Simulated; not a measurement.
# Single-point calculation of C₂H₁₆AlClSi₄

C₂H₁₆AlClSi₄, computed with RHF-CCSD(T), frozen core/def2-TZVPP.

The geometry is the product side of a reaction. The reaction was set up to form Al1–Si6 and C2–H5 and to break Al1–C2 and H5–Si6 (atoms counted from 1 in the order of the input); sticks are drawn by distance alone. The geometry comes from this level: PBE0-D4/def2-TZVP.

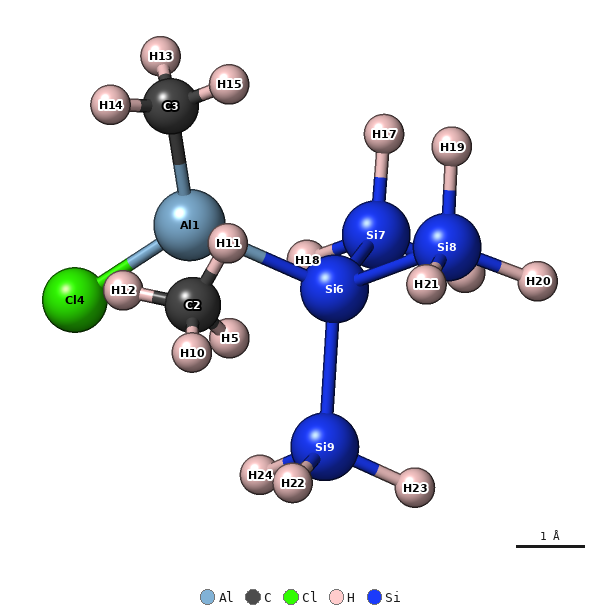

*The input geometry (ball-and-stick view, seen at a tilt; atoms are numbered from 1 in the order of the input). Sticks mark near contacts.*

Bond lengths as drawn: Al–C 1.94 Å, Al–Cl 2.12 Å, Al–Si 2.43 Å, C–H 1.09 to 1.10 Å, H–Si 1.49 Å and Si–Si 2.33 to 2.34 Å.

## The input
```yaml
crystal:
  periodic: [false, false, false]
  atoms:
    - {symbol: Al, position_ang: [-1.507570, 0.564267, 0.004127]}
    - {symbol: C, position_ang: [0.177133, 2.515651, 1.575645]}
    - {symbol: C, position_ang: [-1.887405, 1.975604, -1.274276]}
    - {symbol: Cl, position_ang: [-2.884114, 0.229762, 1.574707]}
    - {symbol: H, position_ang: [0.387261, 1.442257, 1.618983]}
    - {symbol: Si, position_ang: [0.248407, -1.104335, -0.193982]}
    - {symbol: Si, position_ang: [-0.456454, -2.848967, -1.578165]}
    - {symbol: Si, position_ang: [2.160977, -0.159400, -1.142201]}
    - {symbol: Si, position_ang: [0.767440, -1.977627, 1.907897]}
    - {symbol: H, position_ang: [0.760102, 2.989399, 2.365306]}
    - {symbol: H, position_ang: [0.478215, 2.921425, 0.610619]}
    - {symbol: H, position_ang: [-0.880129, 2.711766, 1.759734]}
    - {symbol: H, position_ang: [-2.600131, 1.610983, -2.022031]}
    - {symbol: H, position_ang: [-2.338034, 2.847542, -0.793912]}
    - {symbol: H, position_ang: [-0.989069, 2.294590, -1.808972]}
    - {symbol: H, position_ang: [0.607291, -3.880493, -1.716532]}
    - {symbol: H, position_ang: [-0.784774, -2.329317, -2.934448]}
    - {symbol: H, position_ang: [-1.673796, -3.494885, -1.016917]}
    - {symbol: H, position_ang: [1.834600, 0.447743, -2.462317]}
    - {symbol: H, position_ang: [3.228898, -1.176127, -1.343033]}
    - {symbol: H, position_ang: [2.699092, 0.915075, -0.261834]}
    - {symbol: H, position_ang: [1.137174, -0.874871, 2.838510]}
    - {symbol: H, position_ang: [1.918005, -2.918500, 1.823408]}
    - {symbol: H, position_ang: [-0.403217, -2.701342, 2.469582]}
basis:
  gaussian: {orbitals: def2-TZVPP}
correlation: {method: ccsd_t}
```

Run on 4 CPU threads and a GPU, shared host.

Command:
```bash
dft run in.yaml --threads 4 --pin off --events-out ev --progress --plain --max-ram 66560MiB --backend cuda --devices 0, --max-vram 37GiB
```

## Output
```
Functional definition: HF
  name "HF"
  cite "Fock, Z. Phys. 61, 126 (1930) doi:10.1007/BF01340294"
  parent pbe
  exchange = exact_x
  correlation = 0
3047 factors; integrals over basis functions are off by at most 9.6e-4 eV
mean field evaluation 1: about -52848.6992 eV, gradient 3.9e1 eV
mean field evaluation 2: about -52849.0873 eV, gradient 4.0e1 eV
mean field evaluation 4: about -52854.6838 eV, gradient 4.5e0 eV
mean field evaluation 8: about -52854.7956 eV, gradient 2.7e-1 eV
mean field evaluation 16: about -52854.7961 eV, gradient 1.9e-6 eV
mean field -52854.79607920 eV, -1942.3779296431 hartree, gradient 1.8e-6 eV, S^2 0.000000; 0 other end points of the search recorded, 0 dependent functions left out
32 core orbitals not correlated: weight in the atoms' cores, before any rotation towards them, 1.000 or more for the frozen orbitals, at most 0.000 for the correlated occupied ones
reference -52854.79607920 eV, -1942.3779296431 hartree; 25, 25 occupied and 481, 481 virtual orbitals, 3047 factors
second order -31.48250192 eV of doubles, -0.00000000 eV of singles
cycle   1  -34.00969218 eV  change    -2.5e0 eV  update   1.3e-1
cycle   2  -35.00984708 eV  change    -1.0e0 eV  update   4.1e-2
cycle   3  -35.13788727 eV  change   -1.3e-1 eV  update   1.7e-2
cycle   4  -35.12620093 eV  change    1.2e-2 eV  update   4.9e-3
cycle   5  -35.12233694 eV  change    3.9e-3 eV  update   1.9e-3
cycle   6  -35.12185834 eV  change    4.8e-4 eV  update   5.8e-4
cycle   7  -35.12174682 eV  change    1.1e-4 eV  update   1.9e-4
cycle   8  -35.12178473 eV  change   -3.8e-5 eV  update   7.7e-5
cycle   9  -35.12179592 eV  change   -1.1e-5 eV  update   2.8e-5
perturbative correction -1.38491551 eV, -0.0508947062 hartree
Total energy: -52891.30279063 eV, -1943.7195265431 hartree
```

## Results in brief

```csv
quantity,value
outcome,converged
total energy,−52891.3028 eV
mean-field energy,−52854.7961 eV
CCSD correlation,−35.1218 eV
(T) correction,−1.3849 eV
T1 diagnostic,0.012
SCF solution under orbital rotations,stable
wall time,56 s (CPU time 47 s)
peak memory,2.6 GiB
```

Hardware used: one NVIDIA H100 GPU, with 4 threads of AMD EPYC 7R13. The machine and GPU were shared with other jobs. The program was a development build.
